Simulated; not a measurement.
## Run report: AlN, single-point calculation

AlN (P2₁, 8 atoms in the cell), computed with DFT r2SCAN, scalar-relativistic, plane waves, PAW, no spin polarisation.

The structure derives from an entry of the Crystallography Open Database. It belongs to a series of runs on one base structure; here: mode 4 (249.4 1/cm) frozen in, largest displacement +0.045 A. Figures and captions count atoms from 1; the log counts them from 0 in places.

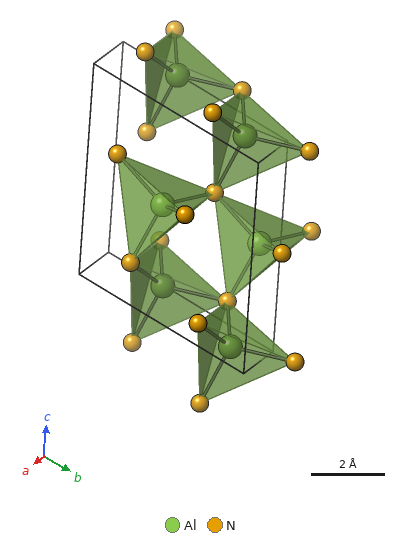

Fig. 1: The structure as given in the input (polyhedral view of the cell of the calculation, seen slightly off an axis; polyhedra are completed across the faces of the cell). An atom can appear more than once, as a periodic image.

Input:
```yaml
crystal:
  lattice:
    - [-3.106665338, 0.0, 0.0]
    - [0.0, 5.3809022075, 0.0]
    - [1.553332669, -2.6904511037, -4.9784048454]
  atoms:
    - { symbol: Al, position: [1.0136385335, 0.3324868822, 0.9983070976] }
    - { symbol: Al, position: [0.5136385335, 0.8324868822, 0.9983070976] }
    - { symbol: Al, position: [0.2346685641, 0.9158202154, 0.4983070976] }
    - { symbol: Al, position: [0.7346685641, 0.4158202155, 0.4983070976] }
    - { symbol: "N", position: [0.795629869, 0.1416797845, 0.6166929024] }
    - { symbol: "N", position: [0.295629869, 0.6416797846, 0.6166929024] }
    - { symbol: "N", position: [0.0710630334, 0.7250131178, 0.1166929024] }
    - { symbol: "N", position: [0.5710630334, 0.2250131179, 0.1166929024] }
basis:
  ecutwfc: 500
kpoints:
  mp_grid: { grid: [8, 8, 8] }
hamiltonian:
  xc: r2scan
scf:
  occupations: { method: gaussian, width: 0.05 }
output:
  forces: true
  stress: true
  eigenvalues: true
  write_density: true
  write_potential: true
  elf: true
  volumetric_format: npy
```

Command:
```bash
dft run input.yaml --threads 2 --pin off --max-ram 5120MiB --backend cpu --events-out ev --progress --plain --runs-dir out
```

The program's output:
```
Engine: dft, x86_64-unknown-linux-gnu
Pseudopotentials: kind: paw
Pseudopotential: Al, paw, valence charge 3, recommended cutoff 500 eV (meta_gga), Al.paw
Pseudopotential: N, paw, valence charge 5, recommended cutoff 500 eV (meta_gga), N.paw
Functional definition: r2SCAN
  parameter k0 = 0.174
  parameter k1 = 0.065
  parameter a1 = 4.9479
  exchange = r2scan_x(k0 = k0, k1 = k1, a1 = a1)
  correlation = r2scan_c
Crystal: 8 atoms, lattice volume = 83.222 Å³
Basis set: ecut = 500 eV, 2131 PW (Γ), exchange–correlation on 96×160×180 points (64 copies of the dense FFT grid, shifted against one another)
Bands: 24, of which v1, the nominal top of the filled ones, is band 16 counted from 1 (15 counted from 0)
Symmetry: 4 space group operations
Space group: P21 (ITA 4), of the structure as read, at distance tolerance 4.4e-5 Å
k-points: 150 of 512 (time reversal used)
Non-local potential: Al, projectors of the file, l = 0: 2, l = 1: 2, l = 2: 1
Non-local potential: N, projectors of the file, l = 0: 2, l = 1: 2, l = 2: 1
PAW form: soft (Blöchl's): semilocal exchange-correlation on the pseudo side does not see the compensation charge
PAW frozen core: Al, regenerated for the run's functional (the file was generated under x = pbe(κ = 0.804, μ = 0.2195149727645171), c = pbe(β = 0.06672455060314922))
PAW frozen core: N, regenerated for the run's functional (the file was generated under x = pbe(κ = 0.804, μ = 0.2195149727645171), c = pbe(β = 0.06672455060314922))
PAW one-centre angular grid: Al, 302 points (default); XC on 160 Gauss nodes
PAW one-centre angular grid: N, 302 points (default); XC on 160 Gauss nodes
Initial density: superposition of atomic densities (neutral atoms: chi_scale 0, normalization atom), corrected by the library's trained network
Initial wavefunctions: pseudopotential atomic-orbital guess
Functional: x = r2scan, c = r2scan; τ floored in thin density (d = 2e-4 eV/Å³)
SCF iter   1: F=—  HF=-3713.621624 eV  |F-HF|=—  |Δ(HF+E_count)|=         —  Δρ=6.60e-3  dr2=3.54e-2  dr2_τ=6.27e-1  ethr=1.77e-3  ⟨swp⟩=6.8  Hψ=20965  notcnv=0  defer=30
preconditioner: auto → none  [insulator: Δε(μ)=4.758 eV  Ē_g=14.219 eV  σ=0.050 eV  W_gap=1.00  n_scr=14 (ndim 8)  ℏωp=23.0 eV  f_vac=0.000  D(μ)=0.00/eV (n_scr^D=0)  ε∞_Penn≈3.6]
SCF iter   2: F=—  HF=-3713.906384 eV  |F-HF|=—  |Δ(HF+E_count)|=   2.85e-1  Δρ=4.49e-3  dr2=7.56e-3  dr2_τ=5.92e-4  ethr=1.11e-4  ⟨swp⟩=3.0  Hψ=8407  notcnv=0  defer=526
SCF iter   3: F=—  HF=-3713.905739 eV  |F-HF|=—  |Δ(HF+E_count)|=   6.45e-4  Δρ=6.91e-4  dr2=2.95e-4  dr2_τ=1.23e-4  ethr=2.36e-5  ⟨swp⟩=1.1  Hψ=3104  notcnv=0  defer=526
SCF iter   4: F=—  HF=-3713.905713 eV  |F-HF|=—  |Δ(HF+E_count)|=   2.63e-5  Δρ=1.94e-4  dr2=3.33e-5  dr2_τ=1.92e-6  ethr=9.21e-7  ⟨swp⟩=2.0  Hψ=5322  notcnv=0  defer=526
SCF iter   5: F=—  HF=-3713.905704 eV  |F-HF|=—  |Δ(HF+E_count)|=   8.45e-6  Δρ=4.60e-5  dr2=2.05e-6  dr2_τ=2.11e-7  ethr=1.04e-7  ⟨swp⟩=2.0  Hψ=5402  notcnv=0  defer=526
SCF iter   6: F=—  HF=-3713.905705 eV  |F-HF|=—  |Δ(HF+E_count)|=   9.58e-8  Δρ=2.21e-5  dr2=4.81e-7  dr2_τ=9.30e-9  ethr=6.42e-9  ⟨swp⟩=2.0  Hψ=5349  notcnv=0  defer=526
SCF iter   7: F=-3713.905704 eV  HF=-3713.905704 eV  |F-HF|=2.29e-8  |Δ(HF+E_count)|=   4.56e-8  Δρ=6.66e-6  dr2=4.35e-8  dr2_τ=1.04e-9  ethr=3.13e-10  ⟨swp⟩=10.8  Hψ=23960  notcnv=0
SCF 1 converged in 7 iterations: F = -3713.905704 eV  dr2 = 4.35e-8
  greatest PAW one-centre occupation: 0.794 electrons in one spin orbital (limit 2), on the N atom at site 7 (counted from 0), in its partial waves of l = 0
SCF converged after 7 iterations
Free energy (F): -3713.905704 eV
Harris-Foulkes:  -3713.905704 eV  (|F-HF|=2.29e-8)
Internal energy: -3713.905704 eV  (E = F + TS)
E sigma→0 (E₀):  -3713.905704 eV
Fermi energy:    9.371805 eV
--- Per-component energies (eV) ---
  E_band       = 46.407270
  E_kinetic    = 642.662850
  E_local      = -897.022474  (includes V_loc(G=0)·N_el)
  E_nonlocal   = 217.039587
  E_hartree    = 314.589038
  E_xc         = -395.627430
  E_vxc        = -476.950189  (∫ρ·V_xc dr)
  E_paw        = -2409.856880  (= ΣΔE_a)
  E_vpaw       = -94.099308  (= ΣTr[D̂ρ^β])
  E_aug_tail   = 0.000074  (compensation charges beyond the density's cutoff)
  E_vtau       = 25.605251  (kinetic-family band-sum trace: ∫τ·v_τ [+ j·A + Jᵃ·Aᵃ] dr)
  E_ewald      = -1185.331781
  E_core_change = -0.358691  (= ΣΔE_core)
  E_smearing   = -0.000000  (= −TS)
  E_closure    = -0.000000  (closes the sum)
  Σ components = -3713.905704   (vs F -3713.905704, Δ=0.00e0)
--- Forces (eV/Å), atoms counted from 1 ---
  atom   1  Al     0.27775471     0.00999528     0.01376108
  atom   2  Al     0.27775471     0.00999528     0.01376108
  atom   3  Al    -0.27775471    -0.00999528     0.01376108
  atom   4  Al    -0.27775471    -0.00999528     0.01376108
  atom   5  N     -0.12701055     0.00428618    -0.01374531
  atom   6  N     -0.12701055     0.00428618    -0.01374531
  atom   7  N      0.12701055    -0.00428618    -0.01374531
  atom   8  N      0.12701055    -0.00428618    -0.01374531
  max |Σ_I F_I| component: 6.31e-5 eV/Å
--- Stress (GPa, compression-positive) ---
       -0.180212      -0.163526      -0.000000
       -0.163557       0.028232      -0.000000
       -0.000000      -0.000000       0.034093
  P = ⅓ Tr σ = -0.0393 GPa (-0.393 kbar)
--- Band table (eV; the first three rows and the last of 150) ---
  k-point 0: bands = ["-9.0507", "-6.9351", "-6.7431", "-6.7431", "0.8634", "1.2679", "1.2679", "5.3819", "5.3819", "5.5914", "5.5914", "6.0259", "6.0660", "6.6360", "6.7761", "6.9441", "11.7995", "12.9184", "12.9184", "14.4530", "17.0722", "17.0722", "18.4981", "18.8119"]
  k-point 1: bands = ["-8.9903", "-7.0497", "-6.8802", "-6.6125", "1.0745", "1.1329", "1.5804", "4.9719", "5.1634", "5.7181", "5.8349", "6.0512", "6.0859", "6.5934", "6.6137", "6.7455", "12.0937", "12.5832", "13.3644", "14.4882", "16.8294", "17.5366", "18.3822", "18.8148"]
  k-point 2: bands = ["-8.8129", "-7.3516", "-6.9998", "-6.5084", "1.1733", "1.6621", "2.0247", "4.3275", "4.9635", "5.7249", "5.7269", "5.9662", "6.1331", "6.1523", "6.5506", "6.6593", "12.6587", "12.7710", "13.5599", "14.5480", "17.1609", "17.2384", "18.1464", "18.8515"]
  k-point 149: bands = ["-7.0704", "-6.7422", "-6.7422", "-6.4744", "1.2822", "1.2822", "1.5120", "2.6432", "3.6363", "4.7800", "5.0235", "5.4157", "5.4157", "5.5096", "5.5096", "6.1964", "12.9858", "12.9858", "13.4296", "13.6314", "16.0166", "17.0274", "17.0274", "18.1182"]
```

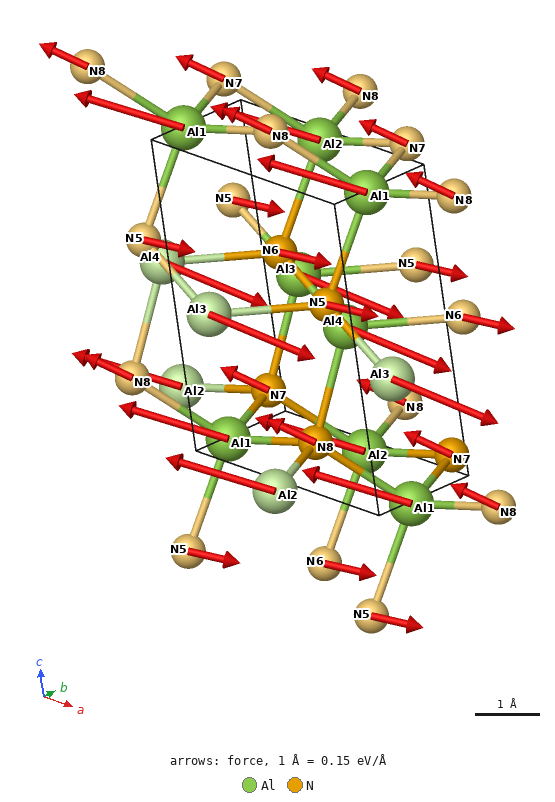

Fig. 2: Forces on the atoms as red arrows (ball-and-stick view of the cell of the calculation, seen at an oblique angle; neighbours outside the cell are drawn fainter; atoms are numbered from 1 in the order of the input). The largest act on all 4 Al atoms (0.28 eV/Å); all 4 N atoms (0.13 eV/Å). The geometry is not a stationary point of this energy.

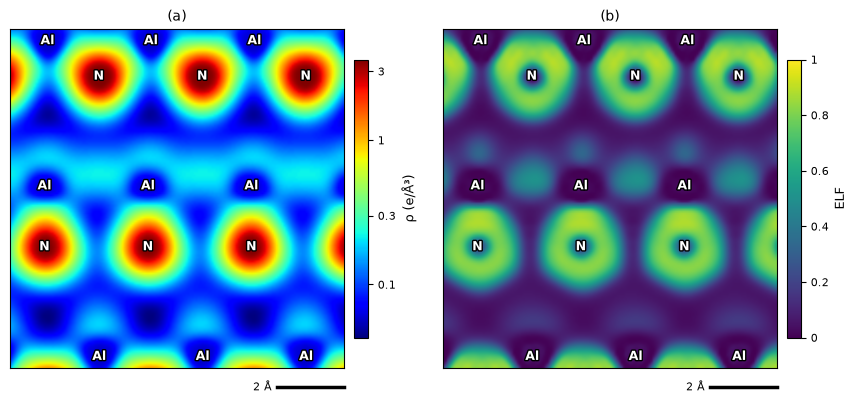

Fig. 3: (a) valence pseudo-density; (b) electron localisation function on the (011) plane of the calculation cell. Al–N (1.88 Å): ρ is about 0.7 e/Å³ halfway; the ELF is about 0.85 at the midpoint. Away from the nuclei the density in this plane falls to 0.04 e/Å³ at its lowest. The fields are those of the smooth PAW valence density.

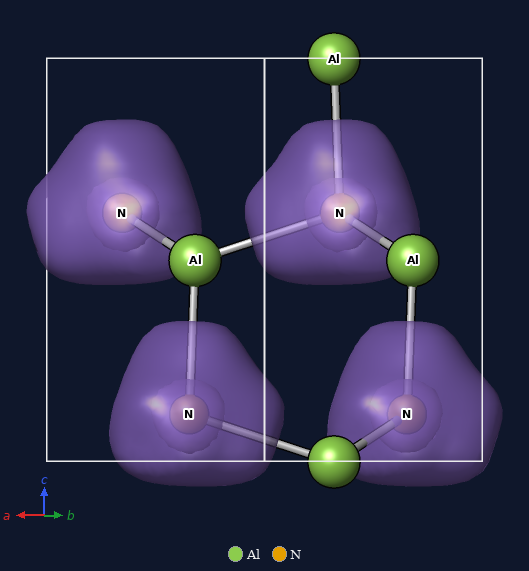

Fig. 4: Isosurface of the ELF at 0.7 (purple), seen along [110]. Only the valence region is drawn (cores and ρ < 0.01 e/Å³ removed). Sticks mark near contacts. The outline is the calculation cell. Values along the shortest contacts: Al–N (1.88 Å): the ELF is about 0.85 at the midpoint.

Results in brief:

| quantity | value |
| --- | --- |
| outcome | converged |
| space group (tolerance 0.01 Å) | P2₁ (4) |
| electrons treated | 32 |
| free energy | −3713.9057 eV |
| Fermi energy | 9.372 eV |
| gap on the k-point mesh | 4.86 eV |
| pressure | −0.04 GPa |
| largest force (length of the vector) | 0.278 eV/Å |
| hardware | 2 threads of Intel Xeon @ 2.50GHz (Skylake/Cascade Lake), 189 GiB of memory available, shared host |
| wall time | 75 s (CPU time 2.4 min) |
| peak memory | 0.68 GiB |
